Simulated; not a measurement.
# Cu3Sn: a trial structure relaxed, part 3 of 4

Aim: relax Cu3Sn from this start, structure reported for this formula (Pmmn, No. 59), and see where it ends.

DFT PBE, scalar-relativistic, plane waves, PAW.

## 4. The relaxation

Contents of input.yaml:

```yaml
crystal:
  lattice:
    - [4.2704794143, 0.0, 0.0]
    - [0.0, 5.6253902839, 0.0]
    - [0.0, 0.0, 4.8555413627]
  atoms:
    - { symbol: Cu, position: [0.5, 0.0, 0.293132252] }
    - { symbol: Cu, position: [0.0, 0.5, 0.706867748] }
    - { symbol: Cu, position: [0.0, 0.2451271349, 0.1543748776] }
    - { symbol: Cu, position: [0.0, 0.7548728651, 0.1543748776] }
    - { symbol: Cu, position: [0.5, 0.7451271349, 0.8456251224] }
    - { symbol: Cu, position: [0.5, 0.2548728651, 0.8456251224] }
    - { symbol: Sn, position: [0.0, 0.0, 0.6544203858] }
    - { symbol: Sn, position: [0.5, 0.5, 0.3455796142] }
basis:
  ecutwfc: 420
kpoints:
  mp_grid: { grid: [10, 8, 8] }
hamiltonian:
  xc: pbe
scf:
  occupations: { method: gaussian, width: 0.1 }
output:
  forces: true
  stress: true
  eigenvalues: true
relax:
  adjacent_minimum: "off"
  f_tol: 0.01
  max_steps: 80
  cell: { stress_tol: 0.05 }
```

Launch:

```
> dft run input.yaml --threads 1 --pin off --max-ram 2560MiB --backend cpu --events-out ev --progress --plain --runs-dir out
```

What it wrote:

```text
Warning: RAYON_NUM_THREADS=1 ignored (pool sized by the plan → 1); use --threads N
Engine: dft, aarch64-unknown-linux-gnu
Pseudopotentials: kind: paw
Pseudopotential: Cu, paw, valence charge 19, recommended cutoff 420 eV (normal), Cu.paw
Pseudopotential: Sn, paw, valence charge 14, recommended cutoff 420 eV (normal), Sn.paw
Functional definition: PBE
  parameter kappa = 0.804
  parameter beta = 0.06672455060314922
  exchange = pbe_x(kappa = kappa, mu = beta*pi^2/3)
  correlation = pbe_c(beta = beta)
Crystal: 8 atoms, lattice volume = 116.645 Å³
Basis set: ecut = 420 eV, 2269 PW (Γ), exchange–correlation on 60×80×72 points (8 copies of the dense FFT grid, shifted against one another)
Bands: 86, of which v1, the nominal top of the filled ones, is band 71 counted from 1 (70 counted from 0)
Symmetry: 8 space group operations
Space group: Pmmn (ITA 59), of the structure as read, at distance tolerance 4.9e-5 Å
k-points: 150 of 640
Non-local potential: Cu, projectors of the file, l = 0: 3, l = 1: 2, l = 2: 3, l = 3: 1
Non-local potential: Sn, projectors of the file, l = 0: 2, l = 1: 2, l = 2: 2, l = 3: 2
PAW form: soft (Blöchl's): semilocal exchange-correlation on the pseudo side does not see the compensation charge
PAW one-centre angular grid: Cu, 590 points (default); XC on 64 Gauss nodes
PAW one-centre angular grid: Sn, 590 points (default); XC on 64 Gauss nodes
Initial density: superposition of atomic densities (neutral atoms: chi_scale 0, normalization atom), corrected by the library's trained network
Initial wavefunctions: pseudopotential atomic-orbital guess
Functional: x = pbe(κ = 0.804, μ = 0.2195149727645171), c = pbe(β = 0.06672455060314922)
SCF iter   1: F=—  HF=-51799.372115 eV  |F-HF|=—  |Δ(HF+E_count)|=         —  Δρ=2.07e-3  dr2=3.13e-3  ethr=1.77e-3  ⟨swp⟩=5.2  Hψ=45614  notcnv=0  defer=506
preconditioner: auto → Kerker (q_TF=auto, 2.819 Å⁻¹)  [metal: Δε(μ)=0.005 eV  Ē_g=12.902 eV  σ=0.100 eV  W_gap=0.03  n_scr=42 (ndim 8)  ℏωp=33.3 eV  f_vac=0.000  D(μ)=2.68/eV (n_scr^D=18)]
SCF iter   2: F=—  HF=-51799.372953 eV  |F-HF|=—  |Δ(HF+E_count)|=   8.38e-4  Δρ=1.15e-3  dr2=1.02e-3  ethr=2.21e-6  ⟨swp⟩=2.1  Hψ=22645  notcnv=0  defer=561
SCF iter   3: F=—  HF=-51799.373187 eV  |F-HF|=—  |Δ(HF+E_count)|=   2.34e-4  Δρ=6.70e-4  dr2=4.28e-4  ethr=7.19e-7  ⟨swp⟩=2.0  Hψ=17177  notcnv=0  defer=561
SCF iter   4: F=—  HF=-51799.373106 eV  |F-HF|=—  |Δ(HF+E_count)|=   8.15e-5  Δρ=1.21e-4  dr2=2.46e-5  ethr=3.01e-7  ⟨swp⟩=2.0  Hψ=16723  notcnv=0  defer=561
SCF iter   5: F=—  HF=-51799.373102 eV  |F-HF|=—  |Δ(HF+E_count)|=   4.20e-6  Δρ=5.64e-5  dr2=4.14e-6  ethr=1.73e-8  ⟨swp⟩=2.1  Hψ=17520  notcnv=0  defer=561
SCF iter   6: F=—  HF=-51799.373101 eV  |F-HF|=—  |Δ(HF+E_count)|=   8.86e-7  Δρ=2.78e-5  dr2=7.64e-7  ethr=2.91e-9  ⟨swp⟩=2.0  Hψ=18416  notcnv=0  defer=561
SCF iter   7: F=—  HF=-51799.373101 eV  |F-HF|=—  |Δ(HF+E_count)|=   5.51e-8  Δρ=1.23e-5  dr2=1.22e-7  ethr=5.38e-10  ⟨swp⟩=2.0  Hψ=17375  notcnv=0  defer=561
SCF iter   8: F=-51799.373101 eV  HF=-51799.373101 eV  |F-HF|=3.82e-8  |Δ(HF+E_count)|=   3.23e-8  Δρ=6.80e-6  dr2=3.66e-8  ethr=7.04e-11  ⟨swp⟩=9.2  Hψ=58496  notcnv=0
SCF 1 converged in 8 iterations: F = -51799.373101 eV  dr2 = 3.66e-8
relax step   1: F+E_penalty+E_count = -51799.37310078 eV  Δ(F+E_penalty+E_count) = +0.000e0 eV  max|allowed force component| = 3.943e-2 eV/Å  Δτ_max = 0.0000 Å  P = +0.473 GPa  Ω = 116.645 Å³  (8 SCF iters, dr2 threshold 1.00e-7 eV, accepted)
Crystal: 8 atoms, lattice volume = 117.074 Å³
Basis set: ecut = 420 eV, 2277 PW (Γ), exchange–correlation on 60×80×72 points (8 copies of the dense FFT grid, shifted against one another)
Initial density: handed on by an earlier stage of this run
Initial wavefunctions: those handed on with the density
iter 1 solved again at ethr=1.15e-6 eV; its pass at ethr=3.10e-3 eV (dr2=1.64e-3 eV) is discarded
SCF iter   1: F=—  HF=-51799.383140 eV  |F-HF|=—  |Δ(HF+E_count)|=         —  Δρ=1.44e-3  dr2=1.64e-3  ethr=1.15e-6  ⟨swp⟩=2.1  Hψ=60313  notcnv=0
preconditioner: auto → Kerker (q_TF=auto, 2.817 Å⁻¹)  [metal: Δε(μ)=0.004 eV  Ē_g=12.876 eV  σ=0.100 eV  W_gap=0.02  n_scr=42 (ndim 8)  ℏωp=33.3 eV  f_vac=0.000  D(μ)=2.75/eV (n_scr^D=18)]
SCF iter   2: F=—  HF=-51799.382824 eV  |F-HF|=—  |Δ(HF+E_count)|=   3.16e-4  Δρ=6.18e-4  dr2=3.63e-4  ethr=1.15e-6  ⟨swp⟩=2.4  Hψ=17464  notcnv=0
SCF iter   3: F=—  HF=-51799.382696 eV  |F-HF|=—  |Δ(HF+E_count)|=   1.29e-4  Δρ=3.24e-4  dr2=1.18e-4  ethr=2.56e-7  ⟨swp⟩=2.0  Hψ=17464  notcnv=0
SCF iter   4: F=—  HF=-51799.382675 eV  |F-HF|=—  |Δ(HF+E_count)|=   2.10e-5  Δρ=8.68e-5  dr2=8.74e-6  ethr=8.31e-8  ⟨swp⟩=2.0  Hψ=17801  notcnv=0
iter 5 did not close the SCF: its close was put off for the readings that it lacked (scf_convergence_deferred on its scf_iter line)
SCF iter   5: F=-51799.382673 eV  HF=-51799.382674 eV  |F-HF|=2.33e-7  |Δ(HF+E_count)|=   8.94e-7  Δρ=1.52e-5  dr2=4.66e-7  ethr=6.15e-9  ⟨swp⟩=2.4  Hψ=18756  notcnv=0
SCF iter   6: F=-51799.382674 eV  HF=-51799.382674 eV  |F-HF|=7.40e-8  |Δ(HF+E_count)|=   8.82e-8  Δρ=7.24e-6  dr2=1.17e-7  ethr=3.28e-10  ⟨swp⟩=3.2  Hψ=45133  notcnv=0
SCF 2 converged in 6 iterations: F = -51799.382674 eV  dr2 = 1.17e-7
relax step   2: F+E_penalty+E_count = -51799.38267367 eV  Δ(F+E_penalty+E_count) = -9.573e-3 eV  max|allowed force component| = 1.770e-2 eV/Å  Δτ_max = 0.0056 Å  P = +0.037 GPa  Ω = 117.074 Å³  energy of the carried Pulay correction = -2.749e-4 eV  (6 SCF iters, dr2 threshold 8.00e-7 eV, accepted)
Crystal: 8 atoms, lattice volume = 116.861 Å³
iter 1 solved again at ethr=8.07e-7 eV; its pass at ethr=3.10e-3 eV (dr2=1.15e-3 eV) is discarded
SCF iter   1: F=—  HF=-51799.385756 eV  |F-HF|=—  |Δ(HF+E_count)|=         —  Δρ=1.22e-3  dr2=1.14e-3  ethr=8.07e-7  ⟨swp⟩=2.2  Hψ=61767  notcnv=0
preconditioner: auto → Kerker (q_TF=auto, 2.818 Å⁻¹)  [metal: Δε(μ)=0.018 eV  Ē_g=12.887 eV  σ=0.100 eV  W_gap=0.10  n_scr=42 (ndim 8)  ℏωp=33.3 eV  f_vac=0.000  D(μ)=2.65/eV (n_scr^D=18)]
SCF iter   2: F=—  HF=-51799.385551 eV  |F-HF|=—  |Δ(HF+E_count)|=   2.05e-4  Δρ=6.09e-4  dr2=3.44e-4  ethr=8.03e-7  ⟨swp⟩=1.3  Hψ=13122  notcnv=0
SCF iter   3: F=—  HF=-51799.385446 eV  |F-HF|=—  |Δ(HF+E_count)|=   1.06e-4  Δρ=2.78e-4  dr2=7.48e-5  ethr=2.42e-7  ⟨swp⟩=2.0  Hψ=17571  notcnv=0
SCF iter   4: F=—  HF=-51799.385431 eV  |F-HF|=—  |Δ(HF+E_count)|=   1.50e-5  Δρ=8.73e-5  dr2=5.97e-6  ethr=5.27e-8  ⟨swp⟩=2.0  Hψ=18210  notcnv=0
iter 5 did not close the SCF: its close was put off for the readings that it lacked (scf_convergence_deferred on its scf_iter line)
SCF iter   5: F=-51799.385430 eV  HF=-51799.385430 eV  |F-HF|=9.91e-9  |Δ(HF+E_count)|=   8.57e-7  Δρ=1.32e-5  dr2=2.20e-7  ethr=4.21e-9  ⟨swp⟩=2.5  Hψ=20142  notcnv=0
SCF iter   6: F=-51799.385430 eV  HF=-51799.385430 eV  |F-HF|=5.97e-9  |Δ(HF+E_count)|=   4.44e-8  Δρ=4.78e-6  dr2=2.44e-8  ethr=1.55e-10  ⟨swp⟩=3.3  Hψ=44247  notcnv=0
SCF 3 converged in 6 iterations: F = -51799.385430 eV  dr2 = 2.44e-8
relax step   3: F+E_penalty+E_count = -51799.38542984 eV  Δ(F+E_penalty+E_count) = -2.756e-3 eV  max|allowed force component| = 9.985e-3 eV/Å  Δτ_max = 0.0094 Å  P = +0.185 GPa  Ω = 116.861 Å³  energy of the carried Pulay correction = -1.389e-4 eV  (6 SCF iters, dr2 threshold 8.00e-7 eV, accepted)
[... 12 lines left out ...]
relax step   4: F+E_penalty+E_count = -51799.38545600 eV  Δ(F+E_penalty+E_count) = -2.616e-5 eV  max|allowed force component| = 5.559e-3 eV/Å  Δτ_max = 0.0023 Å  P = -0.119 GPa  Ω = 117.182 Å³  energy of the carried Pulay correction = -3.446e-4 eV  (6 SCF iters, dr2 threshold 2.34e-7 eV, accepted)
[... 11 lines left out ...]
relax step   5: F+E_penalty+E_count = -51799.38558880 eV  Δ(F+E_penalty+E_count) = -1.328e-4 eV  max|allowed force component| = 6.324e-4 eV/Å  Δτ_max = 0.0006 Å  P = +0.003 GPa  Ω = 117.056 Å³  energy of the carried Pulay correction = -2.635e-4 eV  (6 SCF iters, dr2 threshold 3.95e-8 eV, accepted)
Initial wavefunctions: pseudopotential atomic-orbital guess (no wavefunctions were taken with the density)
iter 1 solved again at ethr=2.47e-8 eV; its pass at ethr=3.10e-3 eV (dr2=3.51e-5 eV) is discarded
SCF iter   1: F=—  HF=-51799.385167 eV  |F-HF|=—  |Δ(HF+E_count)|=         —  Δρ=4.29e-4  dr2=4.61e-6  ethr=2.47e-8  ⟨swp⟩=3.7  Hψ=84412  notcnv=0
preconditioner: auto → Kerker (q_TF=auto, 2.818 Å⁻¹)  [metal: Δε(μ)=0.011 eV  Ē_g=12.877 eV  σ=0.100 eV  W_gap=0.06  n_scr=42 (ndim 8)  ℏωp=33.3 eV  f_vac=0.000  D(μ)=2.67/eV (n_scr^D=18)]
SCF iter   2: F=—  HF=-51799.385691 eV  |F-HF|=—  |Δ(HF+E_count)|=   5.23e-4  Δρ=2.18e-4  dr2=1.20e-6  ethr=3.25e-9  ⟨swp⟩=1.0  Hψ=12900  notcnv=0
SCF iter   3: F=—  HF=-51799.385863 eV  |F-HF|=—  |Δ(HF+E_count)|=   1.72e-4  Δρ=1.80e-6  dr2=1.49e-9  ethr=8.47e-10  ⟨swp⟩=1.0  Hψ=12900  notcnv=0
SCF iter   4: F=—  HF=-51799.385863 eV  |F-HF|=—  |Δ(HF+E_count)|=  4.80e-10  Δρ=9.61e-7  dr2=6.21e-10  ethr=1.05e-12  ⟨swp⟩=2.0  Hψ=23557  notcnv=0
iter 5 did not close the SCF: its close was put off for the readings that it lacked (scf_convergence_deferred on its scf_iter line)
SCF iter   5: F=-51799.385863 eV  HF=-51799.385863 eV  |F-HF|=1.46e-11  |Δ(HF+E_count)|=  1.75e-10  Δρ=2.90e-7  dr2=5.85e-11  ethr=1.00e-12  ⟨swp⟩=1.0  Hψ=12900  notcnv=0
SCF iter   6: F=-51799.385863 eV  HF=-51799.385863 eV  |F-HF|=1.46e-11  |Δ(HF+E_count)|=  2.18e-11  Δρ=1.19e-7  dr2=1.22e-11  ethr=1.00e-12  ⟨swp⟩=3.3  Hψ=43990  notcnv=0
SCF 6 converged in 6 iterations: F = -51799.385863 eV  dr2 = 1.22e-11
relax step   6: F+E_penalty+E_count = -51799.38586308 eV  Δ(F+E_penalty+E_count) = -2.743e-4 eV  max|allowed force component| = 6.814e-4 eV/Å  Δτ_max = 0.0000 Å  P = -0.001 GPa  Ω = 117.056 Å³  stress off target by 4.63e-3 GPa  SCF on the basis re-selected at this cell (its energy is not comparable with the rows above)  (6 SCF iters)
basis re-selected at this cell: Δ(F+E_penalty+E_count) = -2.743e-4 eV, ΔP = -0.004 GPa vs the last step (what re-selecting the basis moved, of the pressure what is left beyond the Pulay correction that the steps carried, after the strain that the cell walked since its last selection, with what the two solves' SCF thresholds leave and, on support functions, any second-order correction that the steps lacked; it is no measure of the basis error at this ecutwfc). This SCF's stress stands 4.63e-3 GPa from its target on what of the cell is left free (relax.cell.stress_tol is 5.00e-2 GPa) and its largest allowed force component is 6.81e-4 eV/Å (relax.f_tol is 1.00e-2 eV/Å): within both
SCF converged after 6 iterations
Free energy (F): -51799.385863 eV
Harris-Foulkes:  -51799.385863 eV  (|F-HF|=1.46e-11)
Internal energy: -51799.372490 eV  (E = F + TS)
E sigma→0 (E₀):  -51799.379177 eV
Entropy (-TS):   -0.013373 eV (-1.672 meV/atom)
Fermi energy:    15.565785 eV
--- Per-component energies (eV) ---
  E_band       = -2354.218029
  E_kinetic    = 2175.354626
  E_local      = -28076.220394  (includes V_loc(G=0)·N_el)
  E_nonlocal   = 2292.587124
  E_hartree    = 12798.592626
  E_xc         = -1299.483341
  E_vxc        = -882.313847  (∫ρ·V_xc dr)
  E_paw        = -18271.897324  (= ΣΔE_a)
  E_vpaw       = -3460.812732  (= ΣTr[D̂ρ^β])
  E_aug_tail   = 0.001505  (compensation charges beyond the density's cutoff)
  E_ewald      = -21418.307313
  E_smearing   = -0.013373  (= −TS)
  E_closure    = -0.000000  (closes the sum)
  Σ components = -51799.385863   (vs F -51799.385863, Δ=0.00e0)
--- Forces (eV/Å), atoms counted from 1 ---
  atom   1  Cu     0.00000000     0.00000000     0.00068144
  atom   2  Cu     0.00000000     0.00000000    -0.00068144
  atom   3  Cu    -0.00000000    -0.00048879     0.00057796
  atom   4  Cu     0.00000000     0.00048879     0.00057796
  atom   5  Cu     0.00000000    -0.00048879    -0.00057796
  atom   6  Cu     0.00000000     0.00048879    -0.00057796
  atom   7  Sn     0.00000000     0.00000000    -0.00018539
  atom   8  Sn     0.00000000     0.00000000     0.00018539
  max |Σ_I F_I| component: 3.47e-18 eV/Å
--- Stress (GPa, compression-positive) ---
        0.000984       0.000000       0.000000
        0.000000       0.000370       0.000000
        0.000000       0.000000      -0.004634
  P = ⅓ Tr σ = -0.0011 GPa (-0.011 kbar)
--- Band table (eV; the first three rows and the last of 150) ---
  k-point 0: bands = ["-97.2422", "-97.2404", "-97.2388", "-97.2373", "-97.2129", "-97.2125", "-54.6538", "-54.6459", "-54.6400", "-54.6349", "-54.6314", "-54.6290", "-54.6288", "-54.6199", "-54.6141", "-54.6131", "-54.6032", "-54.5984", "-54.5890", "-54.5877", "-54.5773", "-54.5745", "-54.5622", "-54.5587", "-5.9311", "-5.9291", "-5.9180", "-5.9165", "-5.9092", "-5.9081", "-5.9051", "-5.8999", "-5.8989", "-5.8800", "4.5062", "7.8566", "9.6583", "10.6519", "11.0060", "11.2793", "11.3894", "11.4555", "11.4563", "11.4650", "11.7466", "11.9135", "11.9943", "12.0026", "12.0790", "12.3941", "12.3959", "12.4023", "12.5005", "12.5252", "12.7060", "12.7891", "12.8869", "12.8980", "12.9365", "13.0070", "13.0411", "13.1482", "13.1767", "13.1770", "13.2088", "13.3840", "13.5207", "13.6666", "13.9644", "14.3407", "16.3932", "17.0355", "17.3809", "17.9304", "18.5793", "18.8678", "19.6342", "20.1275", "20.2552", "20.6796", "20.6942", "22.6124", "22.6338", "24.2004", "25.1652", "25.4035"]
  k-point 1: bands = ["-97.2422", "-97.2404", "-97.2388", "-97.2374", "-97.2129", "-97.2126", "-54.6538", "-54.6459", "-54.6399", "-54.6351", "-54.6313", "-54.6293", "-54.6289", "-54.6199", "-54.6140", "-54.6130", "-54.6031", "-54.5984", "-54.5890", "-54.5876", "-54.5773", "-54.5745", "-54.5623", "-54.5587", "-5.9307", "-5.9291", "-5.9180", "-5.9157", "-5.9089", "-5.9080", "-5.9052", "-5.9009", "-5.8991", "-5.8801", "4.5996", "7.7843", "9.7471", "10.1298", "11.1440", "11.2908", "11.3162", "11.4685", "11.4983", "11.5733", "11.8048", "11.9301", "11.9463", "11.9609", "12.1223", "12.3112", "12.3975", "12.4135", "12.4964", "12.5368", "12.6307", "12.7311", "12.7823", "12.8826", "12.8852", "13.0029", "13.0962", "13.1776", "13.2121", "13.2149", "13.3779", "13.3929", "13.5253", "13.5397", "13.9584", "15.1255", "15.9785", "16.4385", "16.9997", "18.4552", "18.7411", "19.4586", "19.6074", "20.0992", "20.2078", "20.4645", "20.5034", "23.4010", "23.4397", "24.3172", "24.5480", "24.7030"]
  k-point 2: bands = ["-97.2422", "-97.2404", "-97.2388", "-97.2374", "-97.2129", "-97.2126", "-54.6537", "-54.6459", "-54.6395", "-54.6353", "-54.6312", "-54.6299", "-54.6290", "-54.6199", "-54.6135", "-54.6126", "-54.6031", "-54.5985", "-54.5891", "-54.5876", "-54.5773", "-54.5744", "-54.5625", "-54.5589", "-5.9299", "-5.9290", "-5.9178", "-5.9137", "-5.9083", "-5.9078", "-5.9055", "-5.9032", "-5.8997", "-5.8802", "4.8720", "7.4797", "9.5909", "10.0045", "10.9936", "11.1907", "11.3677", "11.4891", "11.6193", "11.6906", "11.7822", "11.8852", "11.9066", "12.0216", "12.1267", "12.1793", "12.3681", "12.3889", "12.4563", "12.5644", "12.5703", "12.7649", "12.7856", "12.8571", "12.8808", "12.9864", "13.0190", "13.0928", "13.2287", "13.2546", "13.3102", "13.3608", "13.5364", "13.9530", "14.2228", "15.1738", "15.5983", "16.4835", "17.0498", "17.8894", "18.7183", "19.5594", "19.8964", "19.9559", "20.4345", "21.1440", "21.6068", "23.1836", "23.7808", "23.9676", "24.0616", "24.8557"]
  k-point 149: bands = ["-97.2398", "-97.2398", "-97.2395", "-97.2395", "-97.2129", "-97.2129", "-54.6486", "-54.6486", "-54.6435", "-54.6435", "-54.6245", "-54.6245", "-54.6233", "-54.6233", "-54.6100", "-54.6100", "-54.6039", "-54.6039", "-54.5902", "-54.5902", "-54.5774", "-54.5774", "-54.5598", "-54.5598", "-5.9200", "-5.9200", "-5.9149", "-5.9149", "-5.9059", "-5.9059", "-5.8992", "-5.8992", "-5.8954", "-5.8954", "7.4222", "7.4222", "9.7557", "9.7557", "10.0686", "10.0686", "10.5991", "10.5991", "11.7409", "11.7409", "11.8626", "11.8626", "11.9618", "11.9618", "12.1696", "12.1696", "12.1947", "12.1947", "12.5392", "12.5392", "12.5459", "12.5459", "12.7673", "12.7673", "12.7953", "12.7953", "13.1464", "13.1464", "13.2550", "13.2550", "13.2726", "13.2726", "13.3953", "13.3953", "13.4601", "13.4601", "13.6763", "13.6763", "20.5726", "20.5726", "20.9805", "20.9805", "21.7414", "21.7414", "22.4796", "22.4796", "23.4737", "23.4737", "23.7696", "23.7696", "24.1528", "24.1528"]
--- Relaxed structure (5 steps of the walk, 5 accepted, 1 SCFs on fresh bases) ---
  F+E_penalty+E_count = -51799.38586308 eV   max|allowed force component| = 6.814e-4 eV/Å   (the final SCF, on the basis selected at the relaxed cell)
  cell:  # Å, volume = 117.0557 Å³
    - [4.3098815971683555, 0.0, 0.0]
    - [0.0, 5.537452270058191, 0.0]
    - [0.0, 0.0, 4.904753740316179]
  atoms:
    - { symbol: Cu, position: [0.5, 1.2045855018145551e-21, 0.293028535148424] }
    - { symbol: Cu, position: [5.285001833801703e-37, 0.5, 0.7069714648515759] }
    - { symbol: Cu, position: [5.285001833801703e-37, 0.24595975802163186, 0.15311289724206073] }
    - { symbol: Cu, position: [-8.808336389669504e-37, 0.7540402419783684, 0.15311289724206073] }
    - { symbol: Cu, position: [0.5, 0.7459597580216317, 0.8468871027579393] }
    - { symbol: Cu, position: [0.5, 0.2540402419783682, 0.8468871027579393] }
    - { symbol: Sn, position: [5.285001833801703e-37, 1.2045855018145551e-21, 0.6529912931228643] }
    - { symbol: Sn, position: [0.5, 0.5, 0.3470087068771356] }
```

It took 10 min on 1 thread of Arm Neoverse V1, shared host; peak memory 1.2 GiB.

Relaxation path:

| step | E - E(step 1) (eV/cell) | largest force component (eV/Å) | pressure (GPa) | volume (Å³) |
| --- | --- | --- | --- | --- |
| 1 | 0.0000 | 0.0394 | 0.47 | 116.65 |
| 2 | -0.0096 | 0.0177 | 0.04 | 117.07 |
| 3 | -0.0123 | 0.0100 | 0.18 | 116.86 |
| 4 | -0.0124 | 0.0056 | -0.12 | 117.18 |
| 5 | -0.0125 | 0.0006 | 0.00 | 117.06 |
| 6 | -0.0128 | 0.0007 | 0.00 | 117.06 |

Step 1 is the start. Step 6 repeats the geometry before it on a plane-wave basis chosen anew for that cell, so its energy need not be comparable with the rows above.

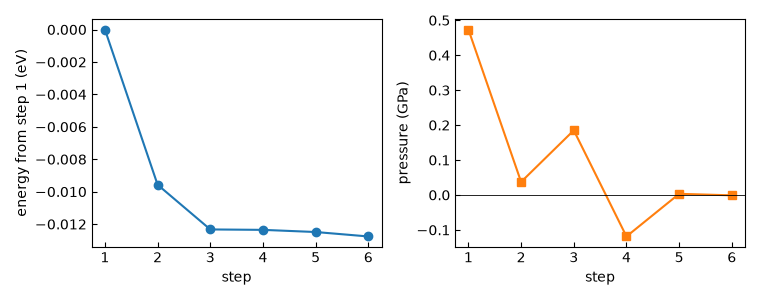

Energy and pressure along the relaxation.

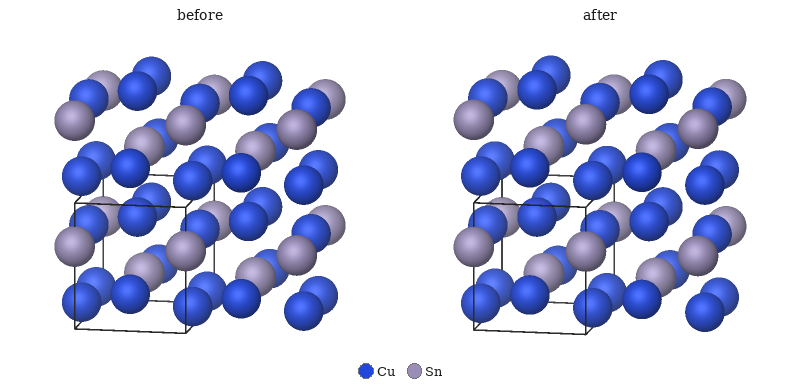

Before and after, at one scale.

|  | before | after | change |
| --- | --- | --- | --- |
| a (Å) | 4.270 | 4.310 | +0.9 % |
| b (Å) | 5.625 | 5.537 | -1.6 % |
| c (Å) | 4.856 | 4.905 | +1.0 % |
| volume (Å³/atom) | 14.58 | 14.63 | +0.4 % |
| shortest distance (Å) | 2.603 | 2.601 | -0.1 % |
| space group (0.01 Å) | Pmmn | Pmmn | same |

Forces and stress were held to the start's 8 operations: a distortion of lower symmetry was not tested.

(Continued in part 4 of 4.)
